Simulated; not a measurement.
**FeNi: geometry relaxation (part 1 of 2)**

The run: geometry relaxation of FeNi (2 atoms in the cell). Method and program: DFT PBE, scalar-relativistic, plane waves, PAW, spin-polarised.

The structure was made by a generator, so it may or may not be a known phase. Figures and captions count atoms from 1; the log counts them from 0 in places.

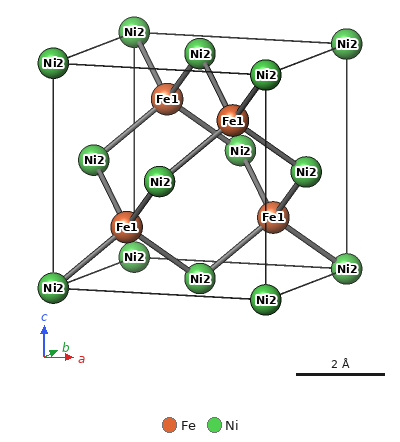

The structure as given in the input (ball-and-stick view of the cell 4 times as large as that of the calculation, set on its symmetry axes, seen slightly off an axis; atoms are numbered from 1 in the order of the input). Near neighbours in the crystal (not all of them lie inside the picture): Fe has 4 Ni at 2.24 Å; Ni has 4 Fe at 2.24 Å.

## Input
```yaml
crystal:
  lattice:
    - [0.0, 2.5885253479, 2.5885253479]
    - [2.5885253479, 0.0, 2.5885253479]
    - [2.5885253479, 2.5885253479, 0.0]
  atoms:
    - { symbol: Fe, position: [0.75, 0.75, 0.75], spin: 3.07 }
    - { symbol: Ni, position: [0.0, 0.0, 0.0], spin: 0.88 }
basis:
  ecutwfc: 420
kpoints:
  mp_grid: { grid: [18, 18, 18] }
hamiltonian:
  xc: pbe
scf:
  occupations: { method: gaussian, width: 0.1 }
output:
  forces: true
  stress: true
  eigenvalues: true
  populations: true
  write_density: true
  write_potential: true
  elf: true
  volumetric_format: npy
magnetization:
  spin_polarized: true
relax:
  adjacent_minimum: "off"
  f_tol: 0.01
  max_steps: 80
  cell: { stress_tol: 0.05 }
```

Launch command:
```bash
dft run input.yaml --threads 1 --pin off --max-ram 2560MiB --backend cpu --events-out ev --progress --plain --runs-dir out
```

## Log
```
Engine: dft, aarch64-unknown-linux-gnu
Pseudopotentials: kind: paw
Pseudopotential: Fe, paw, valence charge 16, recommended cutoff 420 eV (normal), Fe.paw
Pseudopotential: Ni, paw, valence charge 18, recommended cutoff 420 eV (normal), Ni.paw
Functional definition: PBE
  parameter kappa = 0.804
  parameter beta = 0.06672455060314922
  exchange = pbe_x(kappa = kappa, mu = beta*pi^2/3)
  correlation = pbe_c(beta = beta)
Crystal: 2 atoms, lattice volume = 34.689 Å³
Basis set: ecut = 420 eV, 645 PW (Γ), exchange–correlation on 50×50×50 points (8 copies of the dense FFT grid, shifted against one another)
Bands: 23, of which v1, the nominal top of the filled ones, is band 17 counted from 1 (16 counted from 0)
Symmetry: 24 space group operations
Space group: F-43m (ITA 216), of the structure as read, at distance tolerance 3.3e-5 Å
Magnetic group: BNS 216.74 (UNI 1576), of the structure as read, at distance tolerance 3.3e-5 Å
k-points: 195 of 5832 (time reversal used)
Non-local potential: Fe, projectors of the file, l = 0: 3, l = 1: 2, l = 2: 3, l = 3: 1
Non-local potential: Ni, projectors of the file, l = 0: 3, l = 1: 2, l = 2: 3, l = 3: 1
PAW form: soft (Blöchl's): semilocal exchange-correlation on the pseudo side does not see the compensation charge
PAW one-centre angular grid: Fe, 590 points (default); XC on 64 Gauss nodes
PAW one-centre angular grid: Ni, 590 points (default); XC on 64 Gauss nodes
Initial density: superposition of atomic densities (chi_scale 0.1, normalization cell)
Starting moments: Σ|m| = 3.95 μB on 2 of 2 sites
Initial wavefunctions: pseudopotential atomic-orbital guess
Functional: x = pbe(κ = 0.804, μ = 0.2195149727645171), c = pbe(β = 0.06672455060314922)
iter 1 solved again at ethr=1.19e-3 eV; its pass at ethr=3.10e-3 eV (dr2=4.05e-1 eV) is discarded
SCF iter   1: F=—  HF=-10315.817601 eV  |F-HF|=—  |Δ(HF+E_count)|=         —  Δρ=3.51e-2 (↑2.04e-2 ↓3.51e-2)  dr2=4.09e-1  dr2_m=1.36e-1  M=3.852 μB ∫|m|=3.912 μB  β_m=0.30  ethr=1.19e-3  ⟨swp⟩=1.0  Hψ=46041  notcnv=0
Mixer restart at iter 1: flushing history
preconditioner: auto → Kerker (q_TF=auto, 2.719 Å⁻¹)  [metal: Δε(μ)=0.008 eV  Ē_g=6.536 eV  σ=0.100 eV  W_gap=0.04  n_scr=14 (ndim 8)  ℏωp=26.7 eV  f_vac=0.000  D(μ)=1.50/eV (n_scr^D=14)]
spin=Collinear: Kerker preconditioning applied to the charge; magnetization (m = ρ↑ − ρ↓) channel mixes plain (no charge-response kernel on spin).
SCF iter   2: F=—  HF=-10316.437752 eV  |F-HF|=—  |Δ(HF+E_count)|=   6.20e-1  Δρ=2.26e-2 (↑2.26e-2 ↓2.19e-2)  dr2=3.24e-1  dr2_m=8.29e-2  M=3.823 μB ∫|m|=3.914 μB  β_m=0.65  ethr=1.19e-3  ⟨swp⟩=2.0  Hψ=11162  notcnv=0
SCF iter   3: F=—  HF=-10317.498398 eV  |F-HF|=—  |Δ(HF+E_count)|=    1.06e0  Δρ=1.37e-2 (↑1.37e-2 ↓1.10e-2)  dr2=2.13e-1  dr2_m=1.31e-2  M=3.760 μB ∫|m|=3.906 μB  β_m=0.82  ethr=9.52e-4  ⟨swp⟩=2.6  Hψ=16387  notcnv=0  defer=215
SCF iter   4: F=—  HF=-10317.846440 eV  |F-HF|=—  |Δ(HF+E_count)|=         —  Δρ=2.20e-2 (↑1.38e-2 ↓2.20e-2)  dr2=3.54e-1  dr2_m=8.32e-3  M=3.689 μB ∫|m|=3.873 μB  β_m=0.82  ethr=6.28e-4  ⟨swp⟩=2.5  Hψ=15656  notcnv=0  defer=233
Mixer restart at iter 4: flushing history
SCF iter   5: F=—  HF=-10317.997309 eV  |F-HF|=—  |Δ(HF+E_count)|=   1.51e-1  Δρ=4.29e-2 (↑2.81e-2 ↓4.29e-2)  dr2=9.23e-1  dr2_m=2.72e-2  M=3.700 μB ∫|m|=3.881 μB  β_m=0.56  ethr=6.28e-4  ⟨swp⟩=3.1  Hψ=20360  notcnv=0  defer=232  recentre
SCF iter   6: F=—  HF=-10317.794001 eV  |F-HF|=—  |Δ(HF+E_count)|=   2.03e-1  Δρ=2.94e-3 (↑2.91e-3 ↓2.94e-3)  dr2=1.91e-2  dr2_m=8.24e-5  M=3.696 μB ∫|m|=3.881 μB  β_m=0.70  ethr=6.28e-4  ⟨swp⟩=2.3  Hψ=20943  notcnv=0  defer=242
SCF iter   7: F=—  HF=-10317.790965 eV  |F-HF|=—  |Δ(HF+E_count)|=   3.04e-3  Δρ=3.25e-3 (↑2.28e-3 ↓3.25e-3)  dr2=9.25e-3  dr2_m=1.99e-4  M=3.695 μB ∫|m|=3.884 μB  β_m=0.64  ethr=5.61e-5  ⟨swp⟩=2.1  Hψ=14346  notcnv=0  defer=242
SCF iter   8: F=—  HF=-10317.789913 eV  |F-HF|=—  |Δ(HF+E_count)|=   1.05e-3  Δρ=2.30e-3 (↑1.46e-3 ↓2.30e-3)  dr2=2.89e-3  dr2_m=1.55e-4  M=3.699 μB ∫|m|=3.888 μB  β_m=0.78  ethr=2.72e-5  ⟨swp⟩=2.0  Hψ=14005  notcnv=0  defer=242
SCF iter   9: F=—  HF=-10317.790084 eV  |F-HF|=—  |Δ(HF+E_count)|=   1.71e-4  Δρ=6.31e-4 (↑3.40e-4 ↓6.31e-4)  dr2=1.97e-4  dr2_m=1.73e-5  M=3.701 μB ∫|m|=3.890 μB  β_m=0.89  ethr=8.51e-6  ⟨swp⟩=2.0  Hψ=12182  notcnv=0  defer=242
SCF iter  10: F=—  HF=-10317.790127 eV  |F-HF|=—  |Δ(HF+E_count)|=   4.23e-5  Δρ=5.35e-4 (↑2.03e-4 ↓5.35e-4)  dr2=1.31e-4  dr2_m=1.10e-5  M=3.701 μB ∫|m|=3.890 μB  β_m=0.94  ethr=5.78e-7  ⟨swp⟩=1.0  Hψ=9494  notcnv=0  defer=242
SCF iter  11: F=—  HF=-10317.790118 eV  |F-HF|=—  |Δ(HF+E_count)|=   8.27e-6  Δρ=1.56e-4 (↑8.16e-5 ↓1.56e-4)  dr2=1.29e-5  dr2_m=6.90e-7  M=3.701 μB ∫|m|=3.890 μB  β_m=0.97  ethr=3.86e-7  ⟨swp⟩=2.0  Hψ=11943  notcnv=0  defer=242
SCF iter  12: F=—  HF=-10317.790124 eV  |F-HF|=—  |Δ(HF+E_count)|=   5.32e-6  Δρ=7.35e-5 (↑2.71e-5 ↓7.35e-5)  dr2=2.78e-6  dr2_m=1.85e-7  M=3.701 μB ∫|m|=3.890 μB  β_m=0.99  ethr=3.79e-8  ⟨swp⟩=2.0  Hψ=11788  notcnv=0  defer=242
SCF iter  13: F=—  HF=-10317.790124 eV  |F-HF|=—  |Δ(HF+E_count)|=   1.71e-9  Δρ=8.93e-6 (↑7.77e-6 ↓8.93e-6)  dr2=6.07e-8  dr2_m=3.19e-9  M=3.701 μB ∫|m|=3.890 μB  β_m=0.99  ethr=8.17e-9  ⟨swp⟩=2.0  Hψ=11275  notcnv=0  defer=242
SCF iter  14: F=-10317.790124 eV  HF=-10317.790124 eV  |F-HF|=5.09e-8  |Δ(HF+E_count)|=   1.41e-8  Δρ=1.05e-5 (↑3.16e-6 ↓1.05e-5)  dr2=5.02e-8  dr2_m=4.48e-9  M=3.701 μB ∫|m|=3.890 μB  ethr=1.79e-10  ⟨swp⟩=7.8  Hψ=53250  notcnv=0
SCF 1 converged in 14 iterations: F = -10317.790124 eV  dr2 = 5.02e-8
  greatest PAW one-centre occupation: 1.003 electrons in one spin orbital (limit 2), on the Fe atom at site 0 (counted from 0), in its partial waves of l = 1
relax step   1: F+E_penalty+E_count = -10317.79012375 eV  Δ(F+E_penalty+E_count) = +0.000e0 eV  max|allowed force component| = 6.129e-17 eV/Å  Δτ_max = 0.0000 Å  P = +0.091 GPa  Ω = 34.689 Å³  (14 SCF iters, dr2 threshold 1.00e-7 eV, accepted)
Crystal: 2 atoms, lattice volume = 34.706 Å³
Initial density: handed on by an earlier stage of this run
Starting moments: Σ|m| = 3.95 μB on 2 of 2 sites; this step starts from the density that it was given
Initial wavefunctions: those handed on with the density
iter 1 solved again at ethr=2.26e-9 eV; its pass at ethr=3.10e-3 eV (dr2=7.67e-7 eV) is discarded
SCF iter   1: F=—  HF=-10317.790125 eV  |F-HF|=—  |Δ(HF+E_count)|=         —  Δρ=4.63e-5 (↑4.63e-5 ↓3.40e-5)  dr2=9.13e-7  dr2_m=1.61e-7  M=3.701 μB ∫|m|=3.891 μB  β_m=0.65  ethr=2.26e-9  ⟨swp⟩=2.0  Hψ=42623  notcnv=0
preconditioner: auto → none  [metal: Δε(μ)=0.003 eV  Ē_g=6.944 eV  σ=0.100 eV  W_gap=0.02  n_scr=0 (ndim 8)  ℏωp=26.7 eV  f_vac=0.005  D(μ)=2.03/eV (n_scr^D=14)]
SCF iter   2: F=—  HF=-10317.790125 eV  |F-HF|=—  |Δ(HF+E_count)|=   1.30e-7  Δρ=4.64e-5 (↑4.64e-5 ↓4.42e-5)  dr2=1.73e-6  dr2_m=6.24e-9  M=3.701 μB ∫|m|=3.891 μB  β_m=0.30  ethr=2.26e-9  ⟨swp⟩=2.0  Hψ=15573  notcnv=0
SCF iter   3: F=—  HF=-10317.790125 eV  |F-HF|=—  |Δ(HF+E_count)|=   3.72e-7  Δρ=1.38e-5 (↑8.68e-6 ↓1.38e-5)  dr2=3.52e-8  dr2_m=3.08e-8  M=3.701 μB ∫|m|=3.891 μB  β_m=0.50  ethr=2.26e-9  ⟨swp⟩=2.7  Hψ=15327  notcnv=0
SCF iter   4: F=—  HF=-10317.790125 eV  |F-HF|=—  |Δ(HF+E_count)|=   2.29e-7  Δρ=1.02e-5 (↑1.02e-5 ↓8.27e-6)  dr2=3.01e-8  dr2_m=1.87e-8  M=3.701 μB ∫|m|=3.891 μB  β_m=0.67  ethr=1.03e-10  ⟨swp⟩=2.0  Hψ=14263  notcnv=0
SCF iter   5: F=—  HF=-10317.790125 eV  |F-HF|=—  |Δ(HF+E_count)|=   2.28e-7  Δρ=6.38e-6 (↑2.01e-6 ↓6.38e-6)  dr2=1.43e-8  dr2_m=3.06e-9  M=3.701 μB ∫|m|=3.891 μB  β_m=0.84  ethr=8.86e-11  ⟨swp⟩=2.0  Hψ=13727  notcnv=0
SCF iter   6: F=-10317.790125 eV  HF=-10317.790125 eV  |F-HF|=3.06e-9  |Δ(HF+E_count)|=   4.21e-8  Δρ=2.76e-6 (↑2.06e-6 ↓2.76e-6)  dr2=3.71e-9  dr2_m=7.12e-10  M=3.701 μB ∫|m|=3.891 μB  ethr=4.19e-11  ⟨swp⟩=5.0  Hψ=52162  notcnv=0
SCF 2 converged in 6 iterations: F = -10317.790125 eV  dr2 = 3.71e-9
relax step   2: F+E_penalty+E_count = -10317.79012504 eV  Δ(F+E_penalty+E_count) = -1.292e-6 eV  max|allowed force component| = 1.706e-17 eV/Å  Δτ_max = 0.0000 Å  P = +0.047 GPa  Ω = 34.706 Å³  energy of the carried Pulay correction = -6.332e-6 eV  (6 SCF iters, dr2 threshold 2.08e-8 eV, accepted)
Initial wavefunctions: pseudopotential atomic-orbital guess (no wavefunctions were taken with the density)
iter 1 solved again at ethr=4.47e-8 eV; its pass at ethr=3.10e-3 eV (dr2=1.52e-5 eV) is discarded
SCF iter   1: F=—  HF=-10317.790130 eV  |F-HF|=—  |Δ(HF+E_count)|=         —  Δρ=2.07e-6 (↑2.07e-6 ↓1.24e-6)  dr2=1.52e-9  dr2_m=3.79e-10  M=3.701 μB ∫|m|=3.891 μB  β_m=0.65  ethr=4.47e-8  ⟨swp⟩=3.0  Hψ=61332  notcnv=0
eigensolver tolerance schedule: the retry pair's looser diagonalisation over-reported the residual by 10024.92 of it (diagonalisation noise at 0.17 of the residual, at the tolerance the schedule requests for it); recorded, not acted on — ethr = c·dr2/N_el stays at c = 1.0e-1
SCF iter   2: F=—  HF=-10317.790131 eV  |F-HF|=—  |Δ(HF+E_count)|=   7.12e-7  Δρ=1.54e-6 (↑1.31e-6 ↓1.54e-6)  dr2=1.56e-9  dr2_m=1.32e-11  M=3.701 μB ∫|m|=3.891 μB  β_m=0.35  ethr=4.46e-12  ⟨swp⟩=2.5  Hψ=16921  notcnv=0
SCF iter   3: F=—  HF=-10317.790131 eV  |F-HF|=—  |Δ(HF+E_count)|=  6.04e-10  Δρ=5.43e-7 (↑5.07e-7 ↓5.43e-7)  dr2=8.74e-11  dr2_m=5.69e-11  M=3.701 μB ∫|m|=3.891 μB  β_m=0.43  ethr=4.46e-12  ⟨swp⟩=2.4  Hψ=14267  notcnv=0
SCF iter   4: F=—  HF=-10317.790131 eV  |F-HF|=—  |Δ(HF+E_count)|=  7.46e-11  Δρ=5.08e-7 (↑5.08e-7 ↓1.51e-7)  dr2=3.71e-11  dr2_m=2.97e-11  M=3.701 μB ∫|m|=3.891 μB  β_m=0.39  ethr=1.00e-12  ⟨swp⟩=2.2  Hψ=12005  notcnv=0
SCF iter   5: F=—  HF=-10317.790131 eV  |F-HF|=—  |Δ(HF+E_count)|=  1.82e-12  Δρ=1.65e-7 (↑1.52e-7 ↓1.65e-7)  dr2=2.79e-12  dr2_m=6.74e-12  M=3.701 μB ∫|m|=3.891 μB  β_m=0.62  ethr=1.00e-12  ⟨swp⟩=1.0  Hψ=8970  notcnv=0
SCF iter   6: F=—  HF=-10317.790131 eV  |F-HF|=—  |Δ(HF+E_count)|=  1.27e-11  Δρ=7.57e-8 (↑7.57e-8 ↓7.16e-8)  dr2=3.45e-12  dr2_m=4.16e-13  M=3.701 μB ∫|m|=3.891 μB  β_m=0.77  ethr=1.00e-12  ⟨swp⟩=1.0  Hψ=8970  notcnv=0
SCF iter   7: F=—  HF=-10317.790131 eV  |F-HF|=—  |Δ(HF+E_count)|=  1.82e-12  Δρ=4.35e-8 (↑1.44e-8 ↓4.35e-8)  dr2=3.95e-13  dr2_m=2.45e-13  M=3.701 μB ∫|m|=3.891 μB  β_m=0.88  ethr=1.00e-12  ⟨swp⟩=1.0  Hψ=8970  notcnv=0
SCF iter   8: F=-10317.790131 eV  HF=-10317.790131 eV  |F-HF|=7.28e-12  |Δ(HF+E_count)|=  1.82e-12  Δρ=1.47e-7 (↑2.05e-8 ↓1.47e-7)  dr2=8.09e-12  dr2_m=1.41e-12  M=3.701 μB ∫|m|=3.891 μB  ethr=1.00e-12  ⟨swp⟩=3.5  Hψ=33244  notcnv=0
SCF 3 converged in 8 iterations: F = -10317.790131 eV  dr2 = 8.09e-12
relax step   3: F+E_penalty+E_count = -10317.79013084 eV  Δ(F+E_penalty+E_count) = -5.807e-6 eV  max|allowed force component| = 2.804e-17 eV/Å  Δτ_max = 0.0000 Å  P = +0.047 GPa  Ω = 34.706 Å³  stress off target by 4.69e-2 GPa  SCF on the basis re-selected at this cell (its energy is not comparable with the rows above)  (8 SCF iters)
```

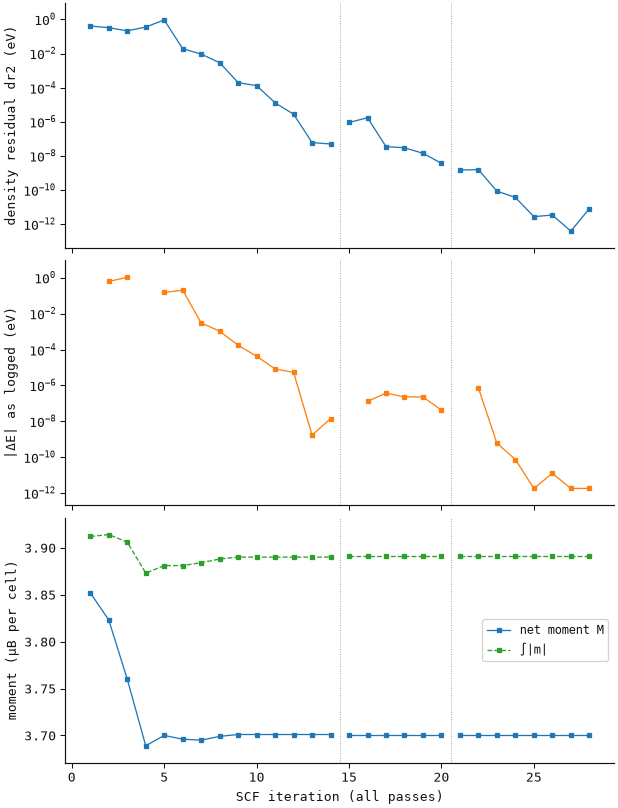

Convergence of the self-consistent field: density residual dr2, size of the energy change and magnetic moment against the SCF iteration. The dotted lines part the SCF passes of the relaxation: geometry steps, rejected trials and re-solves on a re-selected basis. The passes take 14, 6 and 8 iterations. The net moment goes from 3.9 to 3.7 μB per cell.

The PBE cell relaxation behind this (2 atoms in its input) took 2.2 min of wall time on one thread of Arm Neoverse V1, with a peak memory of 0.58 GiB. The host was shared, and the program was a development build.
